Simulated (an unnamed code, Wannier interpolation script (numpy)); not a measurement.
# CuAu: Hall response under strain

How sensitive is the Hall response of CuAu to the lattice?

Calculated with the unnamed code; PBE, plane waves, spinors with spin–orbit coupling; Wannier interpolation.

## (1) Set-up

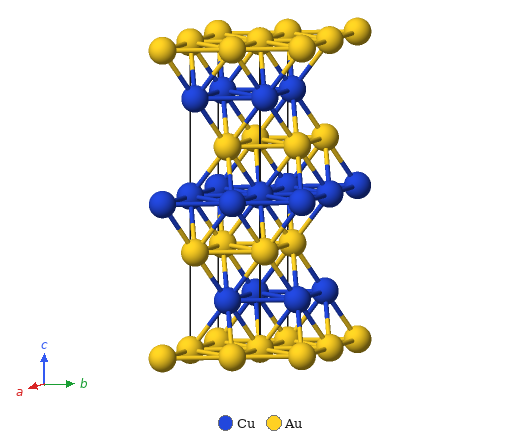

The starting structure, seen slightly off an axis (copper blue, gold yellow). 2×2×1 cells are drawn. This picture shows the conventional cell, with its axes. Some periodic images of atoms are drawn too.

As a file:

```cif
data_structure
_symmetry_space_group_name_H-M 'R-3m:H'
_symmetry_Int_Tables_number 166
_cell_length_a 2.8861
_cell_length_b 2.8861
_cell_length_c 12.7685
_cell_angle_alpha 90.000
_cell_angle_beta 90.000
_cell_angle_gamma 120.000
_cell_volume 92.11
loop_
_atom_site_label
_atom_site_type_symbol
_atom_site_symmetry_multiplicity
_atom_site_Wyckoff_symbol
_atom_site_fract_x
_atom_site_fract_y
_atom_site_fract_z
_atom_site_occupancy
Cu1 Cu 3 b 0.66667 0.33333 0.83333 1
Au1 Au 3 a 0.00000 0.00000 0.00000 1
```

The cell is taken from the Materials Project. The cell comes from a database of computed structures and need not be a phase that has been made.

## (2) The state with spin–orbit coupling, the unnamed code

Without spin–orbit coupling the spin Hall conductivity of a non-magnetic crystal vanishes, so the run uses two-component states. It also sets the energy scale for the windows of the Wannier step. A path through the zone is solved too, as a test for the model.

Contents of input.yaml:

```yaml
crystal:
  lattice:
    - [1.4430568479, 0.8331492596, 4.2561707609]
    - [-1.4430568479, 0.8331492596, 4.2561707609]
    - [0.0, -1.6662985192, 4.2561707609]
  atoms:
    - { symbol: Cu, position: [0.5, 0.5, 0.5] }
    - { symbol: Au, position: [0.0, 0.0, 0.0] }
kpoints:
  mp_grid: { grid: [9, 9, 9] }
  band_path:
    path:
      - [0.0, 0.0, 0.0]
      - [0.5, 0.5, 0.5]
      - [0.8077877233, 0.1922122767, 0.5]
      - [0.5, -0.1922122767, 0.1922122767]
      - [0.5, 0.0, 0.0]
      - [0.0, 0.0, 0.0]
    npoints: 15
scf:
  occupations: { method: fermi_dirac, width: 0.05 }
  n_extra_bands: 16
  max_iter: 120
hamiltonian:
  xc: pbe
magnetization:
  noncollinear: true
  spin_orbit: true
output:
  write_bands: true
  eigenvalues: true
checkpoint:
  write: ck
```

Started as:

```console
$ dft run input.yaml --threads 4 --pin off --max-ram 9216MiB --backend cpu --events-out ev --progress --plain --runs-dir out
```

Numbers of over 12 decimals in the logs are rounded to 6 here.

Log:

```text
[...]
k-point 0: bands = [... 34 lower, 16.1634, 16.1634, 16.3801, 16.3801, 17.6100, 17.6100, 22.3905, 22.3905, ... 12 higher]
  k-point 1: bands = [... 34 lower, 15.7362, 15.7362, 16.2101, 16.2101, 18.6662, 18.6662, 22.5679, 22.5679, ... 12 higher]
  k-point 2: bands = [... 34 lower, 15.8353, 15.8353, 16.0493, 16.0493, 20.1008, 20.1008, 23.3957, 23.3957, ... 12 higher]
  k-point 84: bands = [... 34 lower, 15.4466, 15.4466, 15.7896, 15.7896, 15.9875, 15.9875, 30.1636, 30.1636, ... 12 higher]
[key lines of the parts left out:]
SCF converged after 11 iterations
Magnetization: |M| = 0.0000 μB,  M = (+0.0000, +0.0000, +0.0000) μB
Free energy (F): -19812.332350 eV
Fermi energy:    17.870114 eV
```

Elapsed: 15 s, on 4 threads of Intel Xeon Platinum 8488C (Sapphire Rapids), shared host; peak memory 0.73 GiB.

Numbers from this step:

- Fermi energy: 17.87 eV

The run, held to time reversal, converged; its Fermi energy lies at 17.87 eV on this program's zero.

## (3) Overlaps and projections

Hall sums need up to millions of k-points, far too many to solve directly. Wannier functions carry the Hamiltonian from a coarse mesh to any point. States in the frozen window are kept exactly on the mesh, and the wide outer window gives the s and p orbitals states to project on.

Trial orbitals: Cu 4s, Cu 4p, Cu 3d, Au 6s, Au 6p and Au 5d (36 spinor functions). The windows are counted from the Fermi energy of the run before: outer to 40.3 eV above it, frozen to 3.0 eV.

input.yaml, the sections that differ from step 2:

```yaml
kpoints:
  mp_grid: { grid: [9, 9, 9] }
checkpoint:
  read: ck
output:
  wannier:
    kmesh: [6, 6, 6]
    projections:
      - { species: Cu, l: s, shell: 4 }
      - { species: Cu, l: p, shell: 4 }
      - { species: Cu, l: d, shell: 3 }
      - { species: Au, l: s, shell: 6 }
      - { species: Au, l: p, shell: 6 }
      - { species: Au, l: d, shell: 5 }
    seedname: w
    disentanglement: { window: [8.19, 58.15], frozen_window: [8.19, 20.87] }
# crystal, scf, hamiltonian, magnetization: as in step 2
```

Log:

```text
[...]
Cu: the file doesn't list 4p, so it is added from the neutral free atom; the dataset's partial waves leave at most 7.2e-4 of an orbital's norm unspanned inside its sphere
Au: the file doesn't list 6p, so it is added from the neutral free atom; the dataset's partial waves leave at most 1.8e-2 of an orbital's norm unspanned inside its sphere
[...]
k-point 0: bands = [... 34 lower, 16.1633, 16.1633, 16.3800, 16.3800, 17.6100, 17.6100, 22.3904, 22.3904, ... 12 higher]
  k-point 1: bands = [... 34 lower, 15.7362, 15.7362, 16.2101, 16.2101, 18.6661, 18.6661, 22.5679, 22.5679, ... 12 higher]
  k-point 2: bands = [... 34 lower, 15.8353, 15.8353, 16.0493, 16.0493, 20.1008, 20.1008, 23.3957, 23.3957, ... 12 higher]
  k-point 84: bands = [... 34 lower, 15.4466, 15.4466, 15.7895, 15.7895, 15.9874, 15.9874, 30.1636, 30.1636, ... 12 higher]
[key lines of the parts left out:]
SCF converged after 3 iterations
Magnetization: |M| = 0.0000 μB,  M = (+0.0000, +0.0000, +0.0000) μB
Free energy (F): -19812.332350 eV
Fermi energy:    17.870087 eV
```

Wall time 30 s (4 threads); peak memory 1.6 GiB; 91 s of CPU time.

The run wrote the overlaps, projections and energies for the next step.

## (4) Interpolation on dense meshes

Now the model is summed over the zone. Several meshes show the convergence; the finer ones use the symmetry of the state to skip equivalent points.

A script picks the subspace from the projections, lowers the spread by a short descent, and takes spin and orbital operators from the orthonormalised projections. Pairs of states closer than 0.02 eV are damped in the spin and orbital sums (the key broadening serves the optics alone). Meshes are rounded to multiples of the Wannier mesh, and the results are averaged over the point group, which imposes its zeros and equalities. The tops of the windows are set anew from the energies on the Wannier mesh. The key l_leaves_out drops the listed p shells from the orbital operator. 

Contents of berry.in:

```
seed = w
model = projections
fermi_energy = 17.87011
temperature = 100
threads = 4
electrons = 22
meshes = 18 18 18  36 36 36  54 54 54
reduce_mesh = true
outer_window = 8.19 56.03
frozen_window = 8.19 20.87
subspace_iterations = 15
spread_steps = 150
start = atomic
l_leaves_out = 2 5  # p shells of the metals
broadening = 0.05
bands_file = bands.tsv
path = 0 0 0  0.5 0.5 0.5  0.80778772 0.19221228 0.5  0.5 -0.19221228 0.19221228  0.5 0 -0  0 0 0
check_window = 1.5
```

Started as:

```console
$ python berry.py berry.in
```

Log:

```text
Wannier interpolation of Berry-phase quantities

 bands 86, functions 36, k-points 216 (6 6 6), neighbours 8
 states in the outer window: 60 to 68; frozen: 22 to 26
 subspace: Omega_I = 24.3598 A^2 after 15 iterations; least singular value of the projections 7.34e-02; spread descent 68 steps; share on the trial orbitals 0.9925
 total spread 39.6963 A^2
   n      centre (A)                     spread (A^2)
   1    0.0000    0.0000    6.3843     1.4227
   2    0.0000    0.0000    6.3843     1.4227
   3    0.0000    0.0000    6.3843     1.7705
   4    0.0000    0.0000    6.3843     1.7705
   5    0.0000    0.0000    6.3843     1.6625
   6    0.0000    0.0000    6.3843     1.6625
[...]
sums are averaged over 24 operations of the point group (12 with time reversal)
 Fermi level of the model for 22 electrons at 100 K: 17.7256 eV (-145 meV from the typed one)

 bands on the path within 1.5 eV of the Fermi level: miss against the run's own, r.m.s. 21.6 meV, largest 58 meV (238 levels)
 model ready after 51 s

 anomalous Hall conductivity at the Fermi level (S/cm)
   mesh            T = 0: yz          zx          xy    |  T: yz          zx          xy       seconds   points summed
   18   18   18          0.0         0.0         0.0  |         0.0         0.0         0.0       6.4      5832
   36   36   36          0.0         0.0         0.0  |         0.0         0.0         0.0       7.8      6912
   54   54   54          0.0         0.0         0.0  |         0.0         0.0         0.0      18.9     18360
 mesh 18 18 18: spin Hall z:xy x:yz y:zx     278.6     275.4     268.0; orbital     334.9     159.4     288.1; Nernst   0.000   0.000   0.000
 mesh 36 36 36: spin Hall z:xy x:yz y:zx     275.8     290.6     284.5; orbital     324.6     150.3     280.4; Nernst   0.000   0.000   0.000
 mesh 54 54 54: spin Hall z:xy x:yz y:zx     276.2     293.6     287.4; orbital     325.7     150.4     282.5; Nernst   0.000   0.000   0.000
 largest part removed by the averaging on the shifted mesh 18 18 18 (noise of model and mesh): ahc 0, shc 10, ohc 11

 at the Fermi level, T = 100 K: states below 22.003, density of states 0.677 /eV a cell
[...]
plasma energies xx yy zz (eV):    8.077    8.077    7.971
[...]
spin Hall conductivity ((hbar/e) S/cm); rows current, columns field
   x         5.7        0.0        0.0
             0.0       -5.7      293.6
             0.0     -287.4        0.0
   y         0.0       -5.7     -293.6
            -5.7        0.0        0.0
           287.4        0.0        0.0
   z         0.0      276.2        0.0
          -276.2        0.0        0.0
             0.0        0.0        0.0
 orbital (atom-centred) Hall conductivity ((hbar/e) S/cm); rows current, columns field
   x         8.0        0.0        0.0
             0.0       -8.0      150.4
             0.0     -282.5        0.0
   y         0.0       -8.0     -150.4
            -8.0        0.0        0.0
           282.5        0.0        0.0
   z         0.0      325.7        0.0
          -325.7        0.0        0.0
             0.0        0.0        0.0
[...]
done after 84 s
```

Elapsed: 85 s, on 4 threads; peak memory 0.98 GiB; 3.2 min of CPU time.

Counting electrons on the dense mesh moves the Fermi energy by -145 meV from the typed one; the mesh and smearing of the self-consistent run and the miss of the model all enter. All sums of the script use the moved value.

The model follows the run's bands within 1.5 eV of the Fermi energy to 22 meV r.m.s. and 58 meV at worst, inside the 50 and 400 meV that were set as limits.

On the meshes from coarse to fine the spin Hall component z:xy at 100 K reads 279, 276 and 276 (hbar/e) S/cm. The last step changes it by under 1 %, so at the Fermi energy the sum has settled for this model.

T = 100 K, mesh [54, 54, 54]. Table of spin Hall conductivity by shift of the Fermi energy, zero at the neutral filling; values in (hbar/e) S/cm:

| shift of the Fermi energy (eV) | z:xy | x:yz | y:zx |
| --- | --- | --- | --- |
| -1.4 | 1046 | 1121 | 1085 |
| -1.2 | 869 | 712 | 603 |
| -1.0 | 568 | 558 | 549 |
| -0.8 | 459 | 490 | 487 |
| -0.6 | 385 | 440 | 438 |
| -0.4 | 328 | 394 | 393 |
| -0.2 | 289 | 350 | 347 |
| 0.0 | 276 | 294 | 287 |
| 0.2 | 299 | 227 | 215 |
| 0.4 | 329 | 180 | 164 |
| 0.6 | 376 | 140 | 118 |
| 0.8 | 445 | 115 | 86 |
| 1.0 | 583 | 116 | 80.3 |
| 1.2 | 788 | 144 | 99.1 |
| 1.4 | 623 | 191 | 161 |

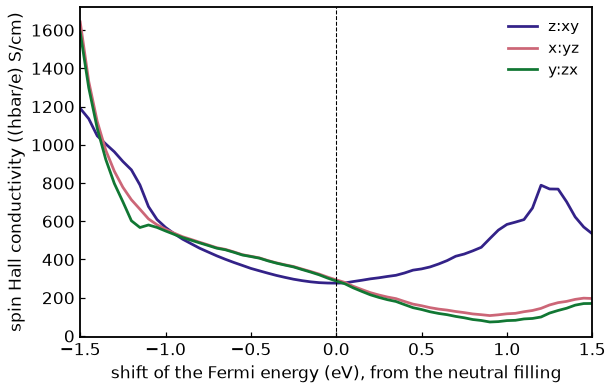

Spin Hall conductivity, plotted against shift of the Fermi energy.

## (5) The state with spin–orbit coupling, the unnamed code

The cell is changed (axial strain -0.040, counted from the unstrained cell), and the chain is run anew.

The cell differs from the one that the last finished run ended in (a 4.571 → 4.426 Å, b 4.571 → 4.426 Å, c 4.571 → 4.426 Å, α 36.8 → 38.9°, β 36.8 → 38.9°, γ 36.8 → 38.9°).

input.yaml, the sections that differ from step 3:

```yaml
crystal:
  lattice:
    - [1.47281373, 0.8503294, 4.08592393]
    - [-1.47281373, 0.8503294, 4.08592393]
    - [0.0, -1.7006588, 4.08592393]
  atoms:
    - { symbol: Cu, position: [0.5, 0.5, 0.5] }
    - { symbol: Au, position: [0.0, 0.0, 0.0] }
kpoints:
  mp_grid: { grid: [8, 8, 8] }
  band_path:
    path:
      - [0.0, 0.0, 0.0]
      - [0.5, 0.5, 0.5]
      - [0.8044596245, 0.1955403755, 0.5]
      - [0.5000000006, -0.1955403764, 0.1955403759]
      - [0.5000000002, -6.0e-10, 4.0e-10]
      - [0.0, 0.0, 0.0]
    npoints: 15
output:
  write_bands: true
  eigenvalues: true
checkpoint:
  write: ck
# scf, hamiltonian, magnetization: as in step 3
```

Started as:

```console
$ dft run input.yaml --threads 4 --pin off --max-ram 9216MiB --backend cpu --events-out ev --progress --plain --runs-dir out
```

Log:

```text
[...]
Crystal: 2 atoms, lattice volume = 30.703 Å³
Basis set: ecut = 420 eV, 583 PW (Γ), FFT grids on a1−a3, a2−a3, a3
Bands: 54, of which v1, the nominal top of the filled ones, is band 38 counted from 1 (37 counted from 0)
Symmetry: 12 space group operations + 12 with time reversal
[...]
k-points: 65 of 512
[...]
k-point 0: bands = [... 34 lower, 16.2436, 16.2436, 16.4518, 16.4518, 18.2095, 18.2095, 23.3626, 23.3626, ... 12 higher]
  k-point 1: bands = [... 34 lower, 15.7783, 15.7783, 16.2545, 16.2545, 19.3147, 19.3147, 23.5962, 23.5962, ... 12 higher]
  k-point 2: bands = [... 34 lower, 15.8757, 15.8757, 16.0219, 16.0219, 20.8144, 20.8144, 24.6711, 24.6711, ... 12 higher]
  k-point 64: bands = [... 34 lower, 15.3439, 15.3439, 15.5385, 15.5385, 15.6305, 15.6305, 31.2912, 31.2912, ... 12 higher]
[key lines of the parts left out:]
SCF converged after 11 iterations
Magnetization: |M| = 0.0000 μB,  M = (+0.0000, +0.0000, +0.0000) μB
Free energy (F): -19812.308992 eV
Fermi energy:    17.636012 eV
```

It took 6.7 s on 4 threads; peak memory 0.7 GiB; 25 s of CPU time.

Numbers from this step:

```yaml
fermi_energy: 17.64 eV
```

The run, held to time reversal, converged; its Fermi energy lies at 17.64 eV on this program's zero.

## (6) The Wannier set

The Wannier step is made anew for this run.

Trial orbitals: Cu 4s, Cu 4p, Cu 3d, Au 6s, Au 6p and Au 5d (36 spinor functions). The windows are counted from the Fermi energy of the run before: outer to 40.3 eV above it, frozen to 3.0 eV.

input.yaml, the sections that differ from step 5:

```yaml
kpoints:
  mp_grid: { grid: [8, 8, 8] }
checkpoint:
  read: ck
output:
  wannier:
    kmesh: [6, 6, 6]
    projections:
      - { species: Cu, l: s, shell: 4 }
      - { species: Cu, l: p, shell: 4 }
      - { species: Cu, l: d, shell: 3 }
      - { species: Au, l: s, shell: 6 }
      - { species: Au, l: p, shell: 6 }
      - { species: Au, l: d, shell: 5 }
    seedname: w
    disentanglement: { window: [8.22, 57.91], frozen_window: [8.22, 20.64] }
# crystal, scf, hamiltonian, magnetization: as in step 5
```

Log:

```text
[...]
Crystal: 2 atoms, lattice volume = 30.703 Å³
Basis set: ecut = 420 eV, 583 PW (Γ), FFT grids on a1−a3, a2−a3, a3
Bands: 54, of which v1, the nominal top of the filled ones, is band 38 counted from 1 (37 counted from 0)
Symmetry: 12 space group operations + 12 with time reversal
[...]
k-points: 65 of 512
[...]
k-point 0: bands = [... 34 lower, 16.2436, 16.2436, 16.4518, 16.4518, 18.2095, 18.2095, 23.3626, 23.3626, ... 12 higher]
  k-point 1: bands = [... 34 lower, 15.7783, 15.7783, 16.2545, 16.2545, 19.3147, 19.3147, 23.5962, 23.5962, ... 12 higher]
  k-point 2: bands = [... 34 lower, 15.8757, 15.8757, 16.0219, 16.0219, 20.8144, 20.8144, 24.6711, 24.6711, ... 12 higher]
  k-point 64: bands = [... 34 lower, 15.3439, 15.3439, 15.5385, 15.5385, 15.6305, 15.6305, 31.2912, 31.2912, ... 12 higher]
[key lines of the parts left out:]
SCF converged after 3 iterations
Magnetization: |M| = 0.0000 μB,  M = (+0.0000, +0.0000, +0.0000) μB
Free energy (F): -19812.308992 eV
Fermi energy:    17.636004 eV
```

The job ended after 29 s (4 threads; peak memory 1.6 GiB; 85 s of CPU time).

The run wrote the overlaps, projections and energies for the next step.

## (7) Interpolation on dense meshes

The script again builds its own model from the overlaps and sums it.

Contents of berry.in:

```
seed = w
model = projections
fermi_energy = 17.63601
temperature = 100
threads = 4
electrons = 22
meshes = 18 18 18  42 42 42  60 60 60
reduce_mesh = true
outer_window = 8.22 56.63
frozen_window = 8.22 20.64
subspace_iterations = 15
spread_steps = 150
start = atomic
l_leaves_out = 2 5  # p shells of the metals
broadening = 0.05
bands_file = bands.tsv
path = 0 0 0  0.5 0.5 0.5  0.80445962 0.19554038 0.5  0.5 -0.19554038 0.19554038  0.5 -6e-10 4e-10  0 0 0
check_window = 1.5
```

Started as:

```console
$ python berry.py berry.in
```

Log:

```text
Wannier interpolation of Berry-phase quantities

 bands 86, functions 36, k-points 216 (6 6 6), neighbours 8
 states in the outer window: 60 to 68; frozen: 22 to 26
 subspace: Omega_I = 24.0710 A^2 after 15 iterations; least singular value of the projections 6.99e-02; spread descent 68 steps; share on the trial orbitals 0.9919
 total spread 39.2590 A^2
   n      centre (A)                     spread (A^2)
   1    0.0000    0.0000    6.1289     1.4152
   2    0.0000    0.0000    6.1289     1.4152
   3    0.0000    0.0000    6.1289     1.7477
   4    0.0000    0.0000    6.1289     1.7477
   5    0.0000    0.0000    6.1289     1.6544
   6    0.0000    0.0000    6.1289     1.6544
[...]
sums are averaged over 24 operations of the point group (12 with time reversal)
 Fermi level of the model for 22 electrons at 100 K: 17.6793 eV (+43 meV from the typed one)

 bands on the path within 1.5 eV of the Fermi level: miss against the run's own, r.m.s. 17.2 meV, largest 47 meV (284 levels)
 model ready after 52 s

 anomalous Hall conductivity at the Fermi level (S/cm)
   mesh            T = 0: yz          zx          xy    |  T: yz          zx          xy       seconds   points summed
   18   18   18          0.0         0.0         0.0  |         0.0         0.0         0.0       7.1      5832
   42   42   42          0.0         0.0         0.0  |         0.0         0.0         0.0      10.2      9504
   60   60   60          0.0         0.0         0.0  |         0.0         0.0         0.0      24.5     25056
 mesh 18 18 18: spin Hall z:xy x:yz y:zx     322.4     268.7     261.7; orbital     358.0     114.9     348.2; Nernst   0.000   0.000   0.000
 mesh 42 42 42: spin Hall z:xy x:yz y:zx     318.2     277.0     270.8; orbital     350.6     112.1     345.4; Nernst   0.000   0.000   0.000
 mesh 60 60 60: spin Hall z:xy x:yz y:zx     318.0     273.6     267.2; orbital     347.6     113.2     342.8; Nernst   0.000   0.000   0.000
 largest part removed by the averaging on the shifted mesh 18 18 18 (noise of model and mesh): ahc 0, shc 4, ohc 5

 at the Fermi level, T = 100 K: states below 21.997, density of states 0.560 /eV a cell
[...]
plasma energies xx yy zz (eV):    7.267    7.267    7.336
[...]
spin Hall conductivity ((hbar/e) S/cm); rows current, columns field
   x         3.3        0.0        0.0
             0.0       -3.3      273.6
             0.0     -267.2        0.0
   y         0.0       -3.3     -273.6
            -3.3        0.0        0.0
           267.2        0.0        0.0
   z         0.0      318.0        0.0
          -318.0        0.0        0.0
             0.0        0.0        0.0
 orbital (atom-centred) Hall conductivity ((hbar/e) S/cm); rows current, columns field
   x        13.9        0.0        0.0
             0.0      -13.9      113.2
             0.0     -342.8        0.0
   y         0.0      -13.9     -113.2
           -13.9        0.0        0.0
           342.8        0.0        0.0
   z         0.0      347.6        0.0
          -347.6        0.0        0.0
             0.0        0.0        0.0
[...]
done after 94 s
```

Run time: 94 s. Hardware: 4 threads; peak memory 0.98 GiB.

Counting electrons on the dense mesh moves the Fermi energy by +43 meV from the typed one; the mesh and smearing of the self-consistent run and the miss of the model all enter. All sums of the script use the moved value.

The model follows the run's bands within 1.5 eV of the Fermi energy to 17 meV r.m.s. and 47 meV at worst, inside the 50 and 400 meV that were set as limits.

On the meshes from coarse to fine the spin Hall component z:xy at 100 K reads 322, 318 and 318 (hbar/e) S/cm. The last step changes it by under 1 %, so at the Fermi energy the sum has settled for this model.

(Part 1 of 2 ends here.)

[Logs and program files are shortened in this print: banners, set-up blocks, solver, clock and traceback lines can be left out without a mark of their own.]

[Logs are printed without paths, hosts, clocks, repeated set-up lines and the standing remarks that a program may print on its own settings, such as how far it seeks lower states.]

[Hosts, paths, dates, database ids (printed as entryN), source tags and the programs' standing remarks are cut or masked in the printed files.]

[Where a cell is said to come from a database of computed structures, the database is the Materials Project.]

[Lattice constants of own cells that a recipe calls measured were typed without a cited source.]
